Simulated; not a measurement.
# B_C-B_C in C (Fd-3m), charge 0, part 2 of 2

How does the lattice of C (Fd-3m) respond to B_C-B_C at charge 0, and which states lie at the filling edge? The model is a cell of 216 host atoms with 2 B put on sites of the host.

Plane-wave PAW DFT, LDA; relaxation and single points of a defect supercell.

So far: Starting point; Geometry, LDA.

### 3. Single point

Level of this step: plane-wave PAW DFT, LDA; single point of a neutral defect supercell on the structure relaxed with LDA.

This run also reports how far each state near the gap is spread, and the spin density at the nuclei.

File q0_M2.point/input.yaml:

```yaml
crystal:
  checkpoint: "../q0_M2.relax_smeared.run"
  host: checkpoint
basis:
  ecutwfc: 420
  xc_grid: 2
hamiltonian:
  xc: lda
kpoints:
  mp_grid: { grid: [1, 1, 1] }
magnetization:
  spin_polarized: true
  initial_magnetization: 2
  spin_locking: { lock_magnetization: hard }
scf:
  occupations: { method: fermi_dirac, width: 0.01 }
  max_iter: 80
output:
  forces: true
  eigenvalues: true
  charged_corrections:
    epsilon: 5.87
    static_epsilon: 5.87
    defect_position: [0.375, 0.375, 0.375]
  eigenstates: { localisation: true }
  populations: true
  efg: {}
  band_densities: [{ bands: [v1, v1] }, { bands: [c1, c1] }]
  write_density: true
  write_potential: true
  volumetric_format: npy
checkpoint:
  write: "../q0_M2.point.run"
  compress: false
  write_wavefunctions: false
  write_every: 100000
```

Started as:

```console
> dft run input.yaml --threads 4 --pin off --max-ram 14131MiB --backend cpu --events-out ev --progress --plain --runs-dir out
```

Numbers of over 12 decimals in the logs are rounded to 6 here.

Output:

```text
[...]
Warning: the atoms were moved onto the symmetric positions of the space group found under crystal.symmetry.tolerance 1.0e-5 (fractional; [...]
crystal.checkpoint: the structure is that of <dir>, a `relax` run, at its step 14: its result, under lda at a charge of 0 e; 216 atoms read, 0 with a starting moment; no density is read with it (checkpoint.read); crystal.structure_sha256 for this input is
[...]
Crystal: 216 atoms, lattice volume = 1189.395 Å³
Basis set: ecut = 420 eV, 23127 PW (Γ), exchange–correlation on 144×144×144 points (8 copies of the dense FFT grid, shifted against one another)
Bands: 648, of which v1, the nominal top of the filled ones, is band 431 counted from 1 (430 counted from 0)
Symmetry: 4 space group operations
[...]
k-points: 1
[...]
Starting moments: Σ|m| = 2 μB on 216 of 216 sites
[...]
SCF iter   1: F=—  HF=-52371.709822 eV  |F-HF|=—  |Δ(HF+E_count)|=         —  Δρ=7.55e-2 (↑7.55e-2 ↓7.45e-2)  dr2=2.13e2  dr2_m=5.82e-3  M=2.000 μB ∫|m|=2.001 μB  β_m=0.30  ethr=3.10e-3  ⟨swp⟩=5.0  Hψ=5262  notcnv=0  defer=136
[...]
SCF iter   9: F=-52295.449092 eV  HF=-52295.449092 eV  |F-HF|=2.62e-10  |Δ(HF+E_count)|=   3.32e-8  Δρ=4.47e-7 (↑3.53e-7 ↓4.47e-7)  dr2=3.69e-9  dr2_m=3.50e-10  M=2.000 μB ∫|m|=2.037 μB  ethr=1.16e-11  ⟨swp⟩=18.0  Hψ=10399  notcnv=0
SCF 1 converged in 9 iterations: F = -52295.449092 eV  dr2 = 3.69e-9
[...]
SCF converged after 9 iterations
Stability checked in part: among states of this total moment the steps that led to this state did not find it unstable. No probe was made; neither looks for a lower state of another moment (fixed_total_moment; see scf.lower_state_search)
Magnetization: 2.0000 μB (432.0000 up, 430.0000 down)
Absolute magnetization: 2.0360 μB (∫|ρ↑−ρ↓|, with the PAW one-centre terms)
[...]
Per-site moments (μB) at R_I (Å): [(0.00344784, 0.630283), (0.00404942, 0.630689), (0.00413599, 0.630448), [... 213 left out ...]
Free energy (F): -52295.449092 eV
[...]
Internal energy: -52295.447716 eV  (E = F + TS)
E sigma→0 (E₀):  -52295.448404 eV
Entropy (-TS):   -0.001376 eV (-0.006 meV/atom)
Fermi energy:    13.970395 (↑ 15.960954, ↓ 13.729527) eV
[...]
--- Forces (eV/Å), atoms counted from 1 ---
  atom   1  C      0.00137410     0.00056043     0.00056043
  atom   2  C      0.00100945    -0.00036031    -0.00036031
  [... 13 atoms left out ...]
  atom  16  C     -0.00240366     0.00179380    -0.00082327
  [... 14 atoms left out ...]
  atom  31  C     -0.00240366    -0.00082327     0.00179380
  [... 7 atoms left out ...]
  atom  39  C     -0.00084225     0.00014123     0.00102783
  atom  40  C     -0.00084225     0.00102783     0.00014123
  [... 37 atoms left out ...]
  atom  78  C     -0.00195638     0.00107281     0.00107281
  [... 26 atoms left out ...]
  atom 105  B      0.00119239    -0.00063276    -0.00063276
  atom 106  C      0.00195638    -0.00107281    -0.00107281
  atom 107  C      0.00240366     0.00082327    -0.00179380
  atom 108  C      0.00240366    -0.00179380     0.00082327
  atom 109  B     -0.00119239     0.00063276     0.00063276
  [... 107 atoms left out ...]
  max |Σ_I F_I| component: 7.37e-18 eV/Å
--- PAW observables at the nuclei: V_zz in 10²¹ V/m², potentials from the cell's mean, atoms counted from 1 ---
  [... 30 lines on atoms farther from the defect left out ...]
  atom  16  C  V_zz =    -2.937713   η = 0.1243   by run symmetry: allowed
            electrostatic potential = -421.166333 V   contact ρ = 849.763603 e/Å³   contact ρ_s (e/Å³): all electrons +0.005206, valence +0.037771
  [... 28 lines on atoms farther from the defect left out ...]
  atom  31  C  V_zz =    -2.937713   η = 0.1243   by run symmetry: allowed
[...]
atom  39  C  V_zz =    -0.431838   η = 0.9759   by run symmetry: allowed
[...]
atom  40  C  V_zz =    -0.431838   η = 0.9759   by run symmetry: allowed
[...]
atom  78  C  V_zz =    -2.496280   η = 0.1983   by run symmetry: allowed
[...]
atom 105  B  V_zz =    +1.109445   η = 0.3923   by run symmetry: allowed
[...]
atom 106  C  V_zz =    -2.496280   η = 0.1983   by run symmetry: allowed
[...]
atom 107  C  V_zz =    -2.937713   η = 0.1243   by run symmetry: allowed
[...]
atom 108  C  V_zz =    -2.937713   η = 0.1243   by run symmetry: allowed
[...]
atom 109  B  V_zz =    +1.109445   η = 0.3923   by run symmetry: allowed
[...]
--- Band table (eV) ---
[...]
--- Löwdin populations: 216 sites ---
  site symbol       q [e]    m [muB]
     0      C      3.9857     0.0053
     1      C      3.9849     0.0065
  [... 13 atoms left out ...]
    15      C      4.0651     0.0260
  [... 14 atoms left out ...]
    30      C      4.0651     0.0260
  [... 7 atoms left out ...]
    38      C      3.9741     0.0096
    39      C      3.9741     0.0096
  [... 37 atoms left out ...]
    77      C      4.0577     0.0461
  [... 26 atoms left out ...]
   104      B      3.0397     0.2978
   105      C      4.0577     0.0461
   106      C      4.0651     0.0260
   107      C      4.0651     0.0260
   108      B      3.0397     0.2978
  [... 107 atoms left out ...]
  spilling = 0.003234 (of n_electrons = 862.000000)
--- Band densities, each state counted as filled ---
  window                                       electrons  max residual (eV)  cut levels
  bands: [v1, v1]                    1.000000 + 1.000000             3.1e-7           0
  bands: [c1, c1]                    1.000000 + 1.000000             1.8e-4           0
```

It took 95 s on 4 threads of Arm Neoverse V1, shared host; peak memory 3.6 GiB.

In the SCF lines HF is the Harris–Foulkes energy and dr2 the Hartree energy of the density residual, in eV; the loop may stop once dr2 is under the threshold and the program's other checks hold. Hψ counts applications of the Hamiltonian.

From eigenstates.tsv, first k-point; energies on the run's zero. The participation number counts the atoms that a state is spread over, of 216; bands count from 0.

| spin | band | energy (eV) | occupation | participation | largest share on | share |
| --- | --- | --- | --- | --- | --- | --- |
| down | 424 | 12.345 | 1.00 | 108.2 | C16 | 0.02 |
| down | 425 | 12.388 | 1.00 | 98.9 | C78 | 0.03 |
| down | 426 | 12.638 | 1.00 | 60.3 | C16 | 0.05 |
| down | 427 | 12.694 | 1.00 | 59.5 | C78 | 0.06 |
| down | 428 | 13.326 | 1.00 | 148.3 | B105 | 0.03 |
| down | 429 | 13.686 | 0.99 | 155.8 | C16 | 0.02 |
| down | 430 | 13.773 | 0.01 | 151.4 | C78 | 0.03 |
| down | 431 | 14.658 | 0.00 | 9.3 | B105 | 0.22 |
| down | 432 | 17.773 | 0.00 | 194.0 | C69 | 0.01 |
| down | 433 | 17.775 | 0.00 | 194.5 | C70 | 0.01 |
| down | 434 | 17.784 | 0.00 | 191.1 | C66 | 0.01 |
| up | 426 | 12.588 | 1.00 | 62.4 | C16 | 0.05 |
| up | 427 | 12.624 | 1.00 | 62.0 | C78 | 0.06 |
| up | 428 | 13.209 | 1.00 | 78.9 | B105 | 0.07 |
| up | 429 | 13.661 | 1.00 | 166.3 | C16 | 0.02 |
| up | 430 | 13.727 | 1.00 | 166.3 | C78 | 0.02 |
| up | 431 | 14.168 | 1.00 | 16.0 | B105 | 0.16 |
| up | 432 | 17.765 | 0.00 | 194.5 | C69 | 0.01 |
| up | 433 | 17.766 | 0.00 | 194.9 | C1 | 0.01 |
| up | 434 | 17.774 | 0.00 | 192.6 | C70 | 0.01 |
| up | 435 | 17.776 | 0.00 | 188.5 | C155 | 0.01 |
| up | 436 | 17.777 | 0.00 | 192.1 | C163 | 0.01 |

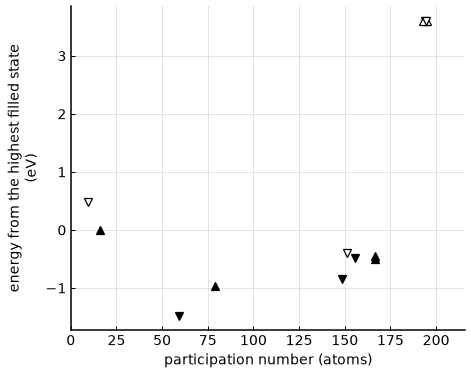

States next to the filling edge at the first k-point: energy against spread. Filled marks are occupied, open marks empty; triangles up and down are the spins.

Under LDA at the zone centre alone, the highest filled state is spin up, spread over 16 of 216 atoms, and the lowest empty one, 0.39 eV below it, is spin down, spread over 151 of 216 atoms.

Löwdin populations of the atoms near the centre, and their excess over far atoms of the same element, which can also hold differences between inequivalent host sites (the log counts sites from 0):

```csv
atom,distance from the centre (Å),electrons,excess
B109,0.86,3.040,-
B105,0.86,3.040,-
C108,1.96,4.065,0.079
C31,1.96,4.065,0.079
C107,1.96,4.065,0.079
C106,1.97,4.058,0.072
C16,1.97,4.065,0.079
C78,1.97,4.058,0.072
```

The largest moments in the atoms' spheres: B105 0.12, B109 0.12, C78 0.03, C106 0.03, C110 0.02, C74 0.02 μB.

Isotropic hyperfine couplings from the contact spin densities (Fermi contact term with core polarisation, no dipolar part), the largest:

```
atom  isotope  distance from the centre (Å)  contact spin density (e/Å³)  A (MHz)
 C12      13C                          3.16                       0.0729      6.1
 C27      13C                          3.16                       0.0729      6.1
C111      13C                          3.16                       0.0729      6.1
C112      13C                          3.16                       0.0729      6.1
 C74      13C                          3.16                       0.0669      5.6
C110      13C                          3.16                       0.0669      5.6
B105      11B                          0.86                       0.0277      2.9
B109      11B                          0.86                       0.0277      2.9
 C78      13C                          1.97                       0.0208      1.7
C106      13C                          1.97                       0.0208      1.7
```

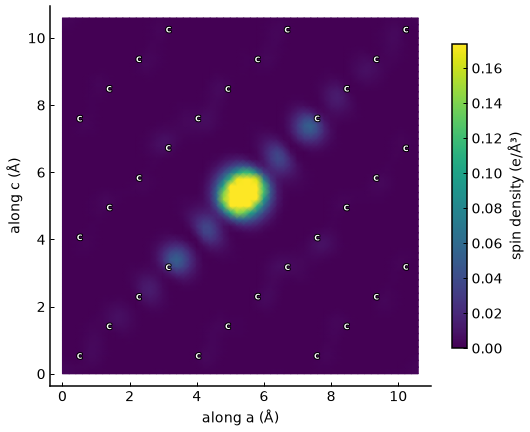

Spin density in the ac plane at fractional y = 0.375, through the centre, with atoms of C within 0.45 Å of it.

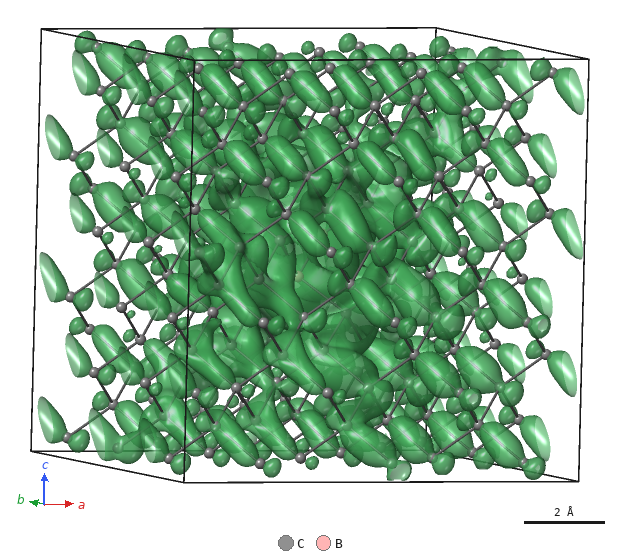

Surface of spin density = 0.0035 e/Å³, which holds about 70 % of the integral of its size.

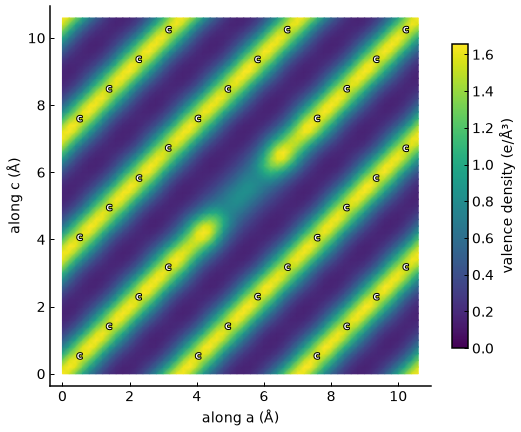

Valence density in the ac plane at fractional y = 0.375, through the centre, with atoms of C within 0.45 Å of it. It is the smooth field of the valence electrons, not physical close to the nuclei.

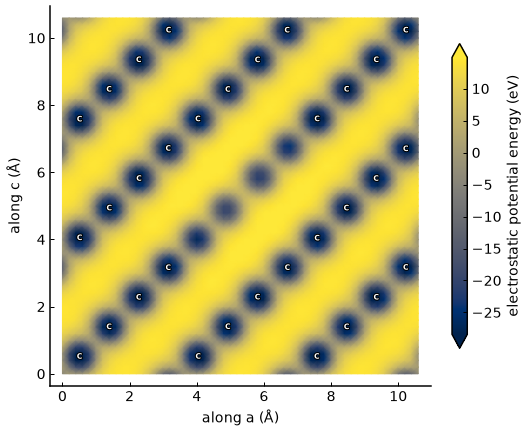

Electrostatic potential energy in the ac plane at fractional y = 0.375, through the centre, with atoms of C within 0.45 Å of it. With pseudopotentials it is smooth inside the atoms' cores, unlike the true potential.

From the caveats of place-levels on the LDA run of this state at the zone centre alone, each cut to its opening words:

- charge 0 (2 μB): its only k-point is the zone centre, where a defect's energies can be off by tenths of an eV or more
- charge 0 (2 μB): its moments are held at its close (magnetization.spin_locking), by a field of 0.219 eV a Bohr magneton, and its energy and levels are of the state that this [...]

### 4. Summary of results

```
charge                                                                 : 0
total moment                                                           : 2.00 μB, locked in the input
energy over the lowest state of this charge, uncorrected               : 0.65 eV
energy gained in the first finished relaxation of this state as set up : 12.40 eV, from the randomly displaced start
largest displacement from the ideal sites                              : 0.09 Å
atoms nearest to the centre                                            : B 0.86, B 0.86, C 1.96, C 1.96, C 1.96, C 1.97, C 1.97, C 1.97 Å
highest filled state at the first k-point                              : spin up, spread over 16 of 216 atoms
lowest empty state at the first k-point                                : 0.39 eV below it, spin down, spread over 151 of 216 atoms
```

At charge 0 the cell relaxes by 12.40 eV from its start (a figure that depends in part on that start) in its first finished relaxation; after the last one (LDA) atoms stand up to 0.09 Å from the ideal sites; at the first k-point the highest filled state is spread over 16 of 216 atoms and the lowest empty one lies 0.39 eV below it. place-levels (LDA) holds charge 0 at 0 μB (lowest) and 2 μB (0.65 eV over the lowest), and puts (0/−1) at 1.13 eV above the valence top, with a gap of 4.17 eV. Another run of this charge, with another spin or start, lies 0.65 eV lower under LDA at the zone centre alone, so this is not the ground state. The energy fell by 12.396 eV from the randomly displaced start; against the sites as typed, B105 ends farthest off, by 0.09 Å, once the mean shift is taken out. Under LDA the spin or a carrier reads as spread out; as far as it is, those hyperfine couplings shrink as the cell grows and aren't those of a centre alone. Keep in mind: LDA makes the gap too small and tends to spread out bound carriers.

[Logs are printed without paths, hosts, clocks, repeated set-up lines and the standing remarks that a program may print on its own settings, such as how far it seeks lower states.]

[Hosts, paths, dates, database ids (printed as entryN), source tags and the programs' standing remarks are cut or masked in the printed files.]

[A defect's name tells the site on which it was built; relaxed atoms can leave that site.]

[For some hosts the program warned that the k-mesh of the response run may be too coarse for force constants and the static dielectric constant; such warnings are not shown here.]
